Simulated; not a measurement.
# NbH2: a line through a two-coordinate scan

One line of a two-coordinate grid on NbH₂ (Fm-3m, No. 225; 3 atoms in the cell): engineering shear strain xy is varied, at strain +e along x and -e along y = −3.75 %.

Program: an electronic-structure code. Level of theory: DFT PBE, scalar-relativistic, plane waves, PAW. These are calculated values, not measurements.

1 further run of the same task is left out (set aside as unsound or not needed).

### 1 The system as given

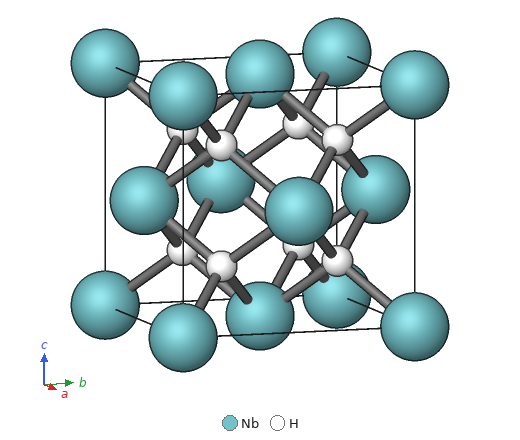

The starting structure, seen slightly off an axis (niobium teal, hydrogen white). Atoms on the faces are drawn again on the opposite ones. The cell drawn here is the conventional one.

As a file:

```
CELL_PARAMETERS angstrom
0.00000 2.27970 2.27970
2.27970 0.00000 2.27970
2.27970 2.27970 0.00000
ATOMIC_POSITIONS crystal
Nb 0.00000 0.00000 0.00000
H 0.25000 0.25000 0.25000
H 0.75000 0.75000 0.75000
```

It is the result of an earlier relaxation at this level (volume 7.90 Å³/atom; gap on the mesh: none (metal)).

### 2 Plan of the line

The energy is mapped over two homogeneous strains (x along [1 0 0], y along [0 1 0], z along [0 0 1] of the conventional cell).

- engineering shear strain xy: 9 values from −22.0 to 22.0 %
- strain +e along x and -e along y: 9 values from −15.00 to 15.00 %

Nothing else is relaxed (fractional coordinates fixed). Energies count from the relaxed crystal. Points are written as (first, second).

### 3 Grid point (−22.0 %, −3.75 %)

input.yaml

```yaml
crystal:
  lattice:
    - [-0.2507673343, 2.3651919029, 2.2797030389]
    - [2.1942141749, -0.2507673343, 2.2797030389]
    - [1.9434468407, 2.1144245686, 0.0]
  atoms:
    - { symbol: Nb, position: [0.0, 0.0, 0.0] }
    - { symbol: H, position: [0.25, 0.25, 0.25] }
    - { symbol: H, position: [0.75, 0.75, 0.75] }
basis:
  ecutwfc: 520.0
kpoints:
  mp_grid: { grid: [16, 16, 16] }
hamiltonian:
  xc: pbe
scf:
  occupations: { method: gaussian, width: 0.15 }
output:
  forces: true
  stress: true
  eigenvalues: true
```

Command:

```console
dft run input.yaml --threads 1 --pin off --max-ram 2048MiB --backend cpu --events-out ev --progress --plain --runs-dir out
```

What it wrote (excerpt; [...] marks lines left out):

```text
Warning: RAYON_NUM_THREADS=1 ignored (pool sized by the plan → 1); use --threads N
[...]
Pseudopotentials: kind: paw
Pseudopotential: Nb, paw, valence charge 13, recommended cutoff 420 eV (normal), Nb.paw
Pseudopotential: H, paw, valence charge 1, recommended cutoff 420 eV (normal), H.paw
Functional definition: PBE
[...]
Crystal: 3 atoms, lattice volume = 23.375 Å³
Basis set: ecut = 520 eV, 621 PW (Γ), exchange–correlation on 50×48×48 points (8 copies of the dense FFT grid, shifted against one another)
Bands: 12, of which v1, the nominal top of the filled ones, is band 8 counted from 1 (7 counted from 0)
Symmetry: 4 space group operations
Space group: C2/m (ITA 12), of the structure as read, at distance tolerance 2.9e-5 Å
k-points: 1098 of 4096
[...]
SCF iter   1: F=—  HF=-4584.280864 eV  |F-HF|=—  |Δ(HF+E_count)|=         —  Δρ=4.43e-3  dr2=2.84e-3  ethr=1.77e-3  ⟨swp⟩=5.0  Hψ=72284  notcnv=0
[...]
SCF iter   6: F=-4584.280906 eV  HF=-4584.280906 eV  |F-HF|=3.05e-9  |Δ(HF+E_count)|=   1.01e-8  Δρ=5.36e-6  dr2=1.59e-9  ethr=4.86e-10  ⟨swp⟩=2.7  Hψ=49622  notcnv=0
[...]
SCF converged after 6 iterations
Free energy (F): -4584.280906 eV
[...]
E sigma→0 (E₀):  -4584.274362 eV
Entropy (-TS):   -0.013087 eV (-4.362 meV/atom)
Fermi energy:    15.487535 eV
[...]
--- Forces (eV/Å), atoms counted from 1 ---
  atom   1  Nb     0.00000000     0.00000000     0.00000000
  atom   2  H     -0.00000000     0.00000000     1.21539537
  atom   3  H      0.00000000    -0.00000000    -1.21539537
[...]
--- Stress (GPa, compression-positive) ---
       13.535809      26.648551       0.000000
       26.648550       7.289417       0.000000
        0.000000       0.000000      12.567452
  P = ⅓ Tr σ = 11.1309 GPa (111.309 kbar)
--- Band table (eV; the first three rows and the last of 1098) ---
  k-point 0: bands = ["-40.0103", "-15.8758", "-15.8506", "-15.4979", "4.6957", "12.9495", "13.3915", "14.1905", "15.4972", "16.6902", "17.2637", "27.0494"]
[...]
```

Run time: 9.7 s. Hardware: 1 thread of Intel Xeon 6975P-C (Granite Rapids), shared host; peak memory 0.7 GiB.

On the map this point reads 164 meV/atom.

### 4 Variant: chi_scale 0.0

Edit input.yaml of step 3 so:

```diff
@@ -17,5 +17,6 @@
   occupations: { method: gaussian, width: 0.15 }
+  initial_density: { chi_scale: 0.0 }
 output:
   forces: true
+  eigenvalues: true
   stress: true
-  eigenvalues: true
```

Command:

```console
dft run input.yaml --threads 1 --pin off --max-ram 2048MiB --backend cpu --events-out ev --progress --plain --runs-dir out
```

What it wrote (excerpt; [...] marks lines left out):

```text
Warning: RAYON_NUM_THREADS=1 ignored (pool sized by the plan → 1); use --threads N
[...]
[... 4 set-up lines as earlier in the session ...]
[...]
Crystal: 3 atoms, lattice volume = 23.375 Å³
Basis set: ecut = 520 eV, 621 PW (Γ), exchange–correlation on 50×48×48 points (8 copies of the dense FFT grid, shifted against one another)
Bands: 12, of which v1, the nominal top of the filled ones, is band 8 counted from 1 (7 counted from 0)
[... 2 set-up lines as earlier in the session ...]
k-points: 1098 of 4096
[...]
SCF iter   1: F=—  HF=-4585.706537 eV  |F-HF|=—  |Δ(HF+E_count)|=         —  Δρ=1.23e-1  dr2=3.67e0  ethr=3.10e-3  ⟨swp⟩=5.0  Hψ=67879  notcnv=0
[...]
SCF iter   7: F=-4584.280906 eV  HF=-4584.280906 eV  |F-HF|=5.46e-11  |Δ(HF+E_count)|=   1.18e-8  Δρ=4.16e-6  dr2=1.43e-9  ethr=6.67e-10  ⟨swp⟩=5.9  Hψ=59817  notcnv=0
[...]
SCF converged after 7 iterations
Free energy (F): -4584.280906 eV
[...]
E sigma→0 (E₀):  -4584.274362 eV
Entropy (-TS):   -0.013087 eV (-4.362 meV/atom)
Fermi energy:    15.487547 eV
[...]
--- Forces (eV/Å), atoms counted from 1 ---
  atom   1  Nb     0.00000000     0.00000000     0.00000000
  atom   2  H     -0.00000000     0.00000000     1.21540356
  atom   3  H      0.00000000    -0.00000000    -1.21540356
[...]
--- Stress (GPa, compression-positive) ---
       13.535820      26.648607       0.000000
       26.648607       7.289484       0.000000
        0.000000       0.000000      12.567556
  P = ⅓ Tr σ = 11.1310 GPa (111.310 kbar)
--- Band table (eV; the first three rows and the last of 1098) ---
  k-point 0: bands = ["-40.0103", "-15.8758", "-15.8506", "-15.4979", "4.6957", "12.9495", "13.3915", "14.1905", "15.4973", "16.6902", "17.2637", "27.0494"]
[...]
```

It took 12 s on 1 thread of Intel Xeon 6975P-C (Granite Rapids), shared host; peak memory 0.68 GiB.

```csv
run,ending,energy change,pressure (GPa),gap (eV),force (eV/Å),cycles,time
step 3,converged,0,11.1,0.00,1.22,6,9.7 s
variant,converged,0.0 meV/atom,11.1,0.00,1.22,7,12 s
```

Same state: the changed start leaves the energy within 0.5 meV/atom. Cost: 7 SCF cycles against 6.

### 5 Grid point (−16.5 %, −3.75 %)

Edit input.yaml of step 3 so:

```diff
@@ -2,5 +2,5 @@
   lattice:
-    - [-0.2507673343, 2.3651919029, 2.2797030389]
-    - [2.1942141749, -0.2507673343, 2.2797030389]
-    - [1.9434468407, 2.1144245686, 0.0]
+    - [-0.1880755007, 2.3651919029, 2.2797030389]
+    - [2.1942141749, -0.1880755007, 2.2797030389]
+    - [2.0061386742, 2.1771164021, 0.0]
   atoms:
```

Command:

```console
dft run input.yaml --threads 1 --pin off --max-ram 2048MiB --backend cpu --events-out ev --progress --plain --runs-dir out
```

What it wrote (excerpt; [...] marks lines left out):

```text
Warning: RAYON_NUM_THREADS=1 ignored (pool sized by the plan → 1); use --threads N
[...]
[... 4 set-up lines as earlier in the session ...]
[...]
Crystal: 3 atoms, lattice volume = 23.501 Å³
Basis set: ecut = 520 eV, 631 PW (Γ), exchange–correlation on 50×48×48 points (8 copies of the dense FFT grid, shifted against one another)
Bands: 12, of which v1, the nominal top of the filled ones, is band 8 counted from 1 (7 counted from 0)
[... 2 set-up lines as earlier in the session ...]
k-points: 1098 of 4096
[...]
SCF iter   1: F=—  HF=-4584.479019 eV  |F-HF|=—  |Δ(HF+E_count)|=         —  Δρ=3.48e-3  dr2=2.04e-3  ethr=1.77e-3  ⟨swp⟩=5.0  Hψ=71594  notcnv=0
[...]
SCF iter   6: F=-4584.479332 eV  HF=-4584.479332 eV  |F-HF|=1.16e-9  |Δ(HF+E_count)|=   3.66e-9  Δρ=3.16e-6  dr2=2.03e-9  ethr=7.38e-11  ⟨swp⟩=2.6  Hψ=47092  notcnv=0
[...]
SCF converged after 6 iterations
Free energy (F): -4584.479332 eV
[...]
E sigma→0 (E₀):  -4584.472529 eV
Entropy (-TS):   -0.013606 eV (-4.535 meV/atom)
Fermi energy:    15.365345 eV
[...]
--- Forces (eV/Å), atoms counted from 1 ---
  atom   1  Nb     0.00000000     0.00000000    -0.00000000
  atom   2  H      0.00000000     0.00000000     0.83883118
  atom   3  H     -0.00000000    -0.00000000    -0.83883118
[...]
--- Stress (GPa, compression-positive) ---
        9.963024      20.703950      -0.000000
       20.703950       2.140140       0.000000
       -0.000000       0.000000       6.993130
  P = ⅓ Tr σ = 6.3654 GPa (63.654 kbar)
--- Band table (eV; the first three rows and the last of 1098) ---
  k-point 0: bands = ["-40.0890", "-15.9497", "-15.9012", "-15.6733", "4.6074", "13.1109", "13.5904", "14.1182", "15.0393", "16.4443", "17.0702", "27.2262"]
[...]
```

It took 10 s on 1 thread of Intel Xeon 6975P-C (Granite Rapids), shared host; peak memory 0.7 GiB.

On the map this point reads 98 meV/atom.

### 6 Point (−11.0 %, −3.75 %)

Edit input.yaml of step 5 so:

```diff
@@ -2,5 +2,5 @@
   lattice:
-    - [-0.1880755007, 2.3651919029, 2.2797030389]
-    - [2.1942141749, -0.1880755007, 2.2797030389]
-    - [2.0061386742, 2.1771164021, 0.0]
+    - [-0.1253836671, 2.3651919029, 2.2797030389]
+    - [2.1942141749, -0.1253836671, 2.2797030389]
+    - [2.0688305078, 2.2398082357, 0.0]
   atoms:
```

Command:

```console
dft run input.yaml --threads 1 --pin off --max-ram 2048MiB --backend cpu --events-out ev --progress --plain --runs-dir out
```

What it wrote (excerpt; [...] marks lines left out):

```text
Warning: RAYON_NUM_THREADS=1 ignored (pool sized by the plan → 1); use --threads N
[...]
[... 4 set-up lines as earlier in the session ...]
[...]
Crystal: 3 atoms, lattice volume = 23.590 Å³
Basis set: ecut = 520 eV, 627 PW (Γ), exchange–correlation on 50×48×48 points (8 copies of the dense FFT grid, shifted against one another)
Bands: 12, of which v1, the nominal top of the filled ones, is band 8 counted from 1 (7 counted from 0)
[... 2 set-up lines as earlier in the session ...]
k-points: 1098 of 4096
[...]
SCF iter   1: F=—  HF=-4584.624853 eV  |F-HF|=—  |Δ(HF+E_count)|=         —  Δρ=3.09e-3  dr2=1.39e-3  ethr=1.77e-3  ⟨swp⟩=5.0  Hψ=71178  notcnv=0
[...]
SCF iter   6: F=-4584.625508 eV  HF=-4584.625508 eV  |F-HF|=3.11e-10  |Δ(HF+E_count)|=   4.59e-9  Δρ=2.97e-6  dr2=1.54e-9  ethr=1.25e-10  ⟨swp⟩=2.6  Hψ=47558  notcnv=0
[...]
SCF converged after 6 iterations
Free energy (F): -4584.625508 eV
[...]
E sigma→0 (E₀):  -4584.619249 eV
Entropy (-TS):   -0.012519 eV (-4.173 meV/atom)
Fermi energy:    15.278188 eV
[...]
--- Forces (eV/Å), atoms counted from 1 ---
  atom   1  Nb     0.00000000     0.00000000     0.00000000
  atom   2  H      0.00000000     0.00000000     0.52353091
  atom   3  H     -0.00000000    -0.00000000    -0.52353091
[...]
--- Stress (GPa, compression-positive) ---
        7.574257      14.390514      -0.000000
       14.390515      -1.624058       0.000000
       -0.000000       0.000000       2.938943
  P = ⅓ Tr σ = 2.9630 GPa (29.630 kbar)
--- Band table (eV; the first three rows and the last of 1098) ---
  k-point 0: bands = ["-40.1467", "-15.9937", "-15.9368", "-15.8068", "4.5459", "13.3003", "13.7553", "14.0698", "14.6419", "16.2318", "16.9425", "27.4194"]
[...]
```

It took 10 s on 1 thread of Intel Xeon 6975P-C (Granite Rapids), shared host; peak memory 0.7 GiB.

That is 49 meV/atom from the zero.

### 7 The run at (−5.5 %, −3.75 %)

Edit input.yaml of step 6 so:

```diff
@@ -2,5 +2,5 @@
   lattice:
-    - [-0.1253836671, 2.3651919029, 2.2797030389]
-    - [2.1942141749, -0.1253836671, 2.2797030389]
-    - [2.0688305078, 2.2398082357, 0.0]
+    - [-0.0626918336, 2.3651919029, 2.2797030389]
+    - [2.1942141749, -0.0626918336, 2.2797030389]
+    - [2.1315223414, 2.3025000693, 0.0]
   atoms:
```

Command:

```console
dft run input.yaml --threads 1 --pin off --max-ram 2048MiB --backend cpu --events-out ev --progress --plain --runs-dir out
```

What it wrote (excerpt; [...] marks lines left out):

```text
Warning: RAYON_NUM_THREADS=1 ignored (pool sized by the plan → 1); use --threads N
[...]
[... 4 set-up lines as earlier in the session ...]
[...]
Crystal: 3 atoms, lattice volume = 23.644 Å³
Basis set: ecut = 520 eV, 621 PW (Γ), exchange–correlation on 50×48×48 points (8 copies of the dense FFT grid, shifted against one another)
Bands: 12, of which v1, the nominal top of the filled ones, is band 8 counted from 1 (7 counted from 0)
[... 2 set-up lines as earlier in the session ...]
k-points: 1098 of 4096
[...]
SCF iter   1: F=—  HF=-4584.713330 eV  |F-HF|=—  |Δ(HF+E_count)|=         —  Δρ=2.77e-3  dr2=9.46e-4  ethr=1.77e-3  ⟨swp⟩=5.0  Hψ=70757  notcnv=0
[...]
SCF iter   6: F=-4584.714247 eV  HF=-4584.714247 eV  |F-HF|=8.81e-10  |Δ(HF+E_count)|=   6.39e-9  Δρ=2.81e-6  dr2=1.46e-9  ethr=1.62e-10  ⟨swp⟩=2.6  Hψ=48731  notcnv=0
[...]
SCF converged after 6 iterations
Free energy (F): -4584.714247 eV
[...]
E sigma→0 (E₀):  -4584.708068 eV
Entropy (-TS):   -0.012358 eV (-4.119 meV/atom)
Fermi energy:    15.244796 eV
[...]
--- Forces (eV/Å), atoms counted from 1 ---
  atom   1  Nb     0.00000000     0.00000000     0.00000000
  atom   2  H     -0.00000000    -0.00000000     0.25246693
  atom   3  H      0.00000000     0.00000000    -0.25246693
[...]
--- Stress (GPa, compression-positive) ---
        5.859237       7.273401       0.000000
        7.273401      -4.041909       0.000000
        0.000000       0.000000       0.992062
  P = ⅓ Tr σ = 0.9365 GPa (9.365 kbar)
--- Band table (eV; the first three rows and the last of 1098) ---
  k-point 0: bands = ["-40.1826", "-16.0054", "-15.9571", "-15.9040", "4.5090", "13.5008", "13.8660", "14.0406", "14.3179", "16.0892", "16.8658", "27.5645"]
[...]
```

It took 9.3 s on 1 thread of Intel Xeon 6975P-C (Granite Rapids), shared host; peak memory 0.7 GiB.

That is 19 meV/atom from the zero.

### 8 The run at (0.0 %, −3.75 %)

Edit input.yaml of step 7 so:

```diff
@@ -2,5 +2,5 @@
   lattice:
-    - [-0.0626918336, 2.3651919029, 2.2797030389]
-    - [2.1942141749, -0.0626918336, 2.2797030389]
-    - [2.1315223414, 2.3025000693, 0.0]
+    - [0.0, 2.3651919029, 2.2797030389]
+    - [2.1942141749, 0.0, 2.2797030389]
+    - [2.1942141749, 2.3651919029, 0.0]
   atoms:
```

Command:

```console
dft run input.yaml --threads 1 --pin off --max-ram 2048MiB --backend cpu --events-out ev --progress --plain --runs-dir out
```

What it wrote (excerpt; [...] marks lines left out):

```text
Warning: RAYON_NUM_THREADS=1 ignored (pool sized by the plan → 1); use --threads N
[...]
[... 4 set-up lines as earlier in the session ...]
[...]
Crystal: 3 atoms, lattice volume = 23.662 Å³
Basis set: ecut = 520 eV, 621 PW (Γ), exchange–correlation on 50×48×48 points (8 copies of the dense FFT grid, shifted against one another)
Bands: 12, of which v1, the nominal top of the filled ones, is band 8 counted from 1 (7 counted from 0)
Symmetry: 8 space group operations
Space group: Fmmm (ITA 69), of the structure as read, at distance tolerance 2.9e-5 Å
k-points: 621 of 4096
[...]
SCF iter   1: F=—  HF=-4584.743053 eV  |F-HF|=—  |Δ(HF+E_count)|=         —  Δρ=2.65e-3  dr2=8.04e-4  ethr=1.77e-3  ⟨swp⟩=5.0  Hψ=40148  notcnv=0
[...]
SCF iter   6: F=-4584.744051 eV  HF=-4584.744051 eV  |F-HF|=4.33e-10  |Δ(HF+E_count)|=   3.37e-9  Δρ=1.97e-6  dr2=6.90e-10  ethr=8.13e-11  ⟨swp⟩=2.6  Hψ=26275  notcnv=0
[...]
SCF converged after 6 iterations
Free energy (F): -4584.744051 eV
[...]
E sigma→0 (E₀):  -4584.738074 eV
Entropy (-TS):   -0.011953 eV (-3.984 meV/atom)
Fermi energy:    15.240085 eV
[...]
--- Forces (eV/Å), atoms counted from 1 ---
  atom   1  Nb     0.00000000     0.00000000     0.00000000
  atom   2  H      0.00000000     0.00000000     0.00000000
  atom   3  H      0.00000000     0.00000000     0.00000000
[...]
--- Stress (GPa, compression-positive) ---
        5.204377       0.000000       0.000000
        0.000000      -4.858062       0.000000
        0.000000       0.000000       0.433280
  P = ⅓ Tr σ = 0.2599 GPa (2.599 kbar)
--- Band table (eV; the first three rows and the last of 621) ---
  k-point 0: bands = ["-40.1943", "-15.9973", "-15.9626", "-15.9489", "4.4967", "13.6183", "13.9054", "14.0309", "14.1602", "16.0388", "16.8403", "27.5087"]
[...]
```

Wall time 5.6 s (1 thread of Intel Xeon 6975P-C (Granite Rapids), shared host); peak memory 0.54 GiB.

On the map this point reads 10 meV/atom.

### 9 The line in numbers

```
engineering shear strain xy (%)  step  energy (meV/atom)  slope (meV/atom per %)  pressure (GPa)  largest force on an atom (eV/Å)
                          −22.0     3                164                   −13.7            11.1                             1.22
                          −16.5     5                 98                   −10.5             6.4                             0.84
                          −11.0     6                 49                    −7.2             3.0                             0.52
                           −5.5     7                 19                    −3.6             0.9                             0.25
                            0.0     8                 10                     0.0             0.3                             0.00
                            5.5     –                 19                     3.6             0.9                             0.25
                           11.0     –                 49                     7.2             3.0                             0.52
                           16.5     –                 98                    10.5             6.4                             0.84
                           22.0     –                164                    13.7            11.1                             1.22
```

Energies count from the relaxed crystal. Rows without a step come from runs not printed here or follow by symmetry. Slopes come from the forces (and the stress, where the cell changes), not from differences of energies.

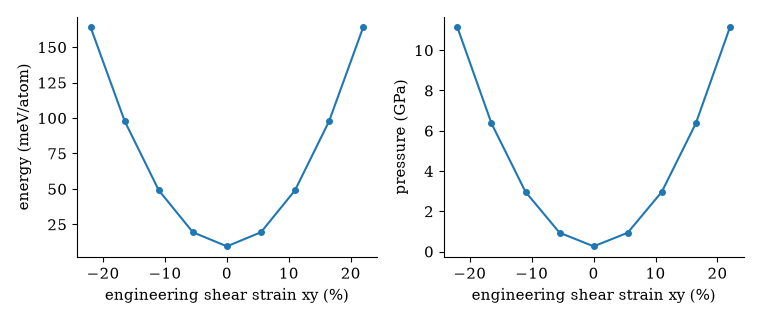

Energy and pressure along the line.

```csv
run,outcome
"step 4, run with chi_scale 0.0 (against step 3)",0.0 meV/atom
```

The lowest point of the line is at 0.0 %, 10 meV/atom from the zero. A fit to energies and slopes at the lowest point and its two neighbours puts the minimum at 0.00 %, with a curvature of about 0.66 meV/atom per %². Divided by the reference volume, that is a stiffness of about 130 GPa for this pattern of strain, with the ions clamped. The highest point computed, at −22.0 %, lies 154 meV/atom above the lowest. This is one cut through a surface in two coordinates; the map's lowest point lies off it. A rigid map gives upper bounds: relaxing the other coordinates can only lower a point.
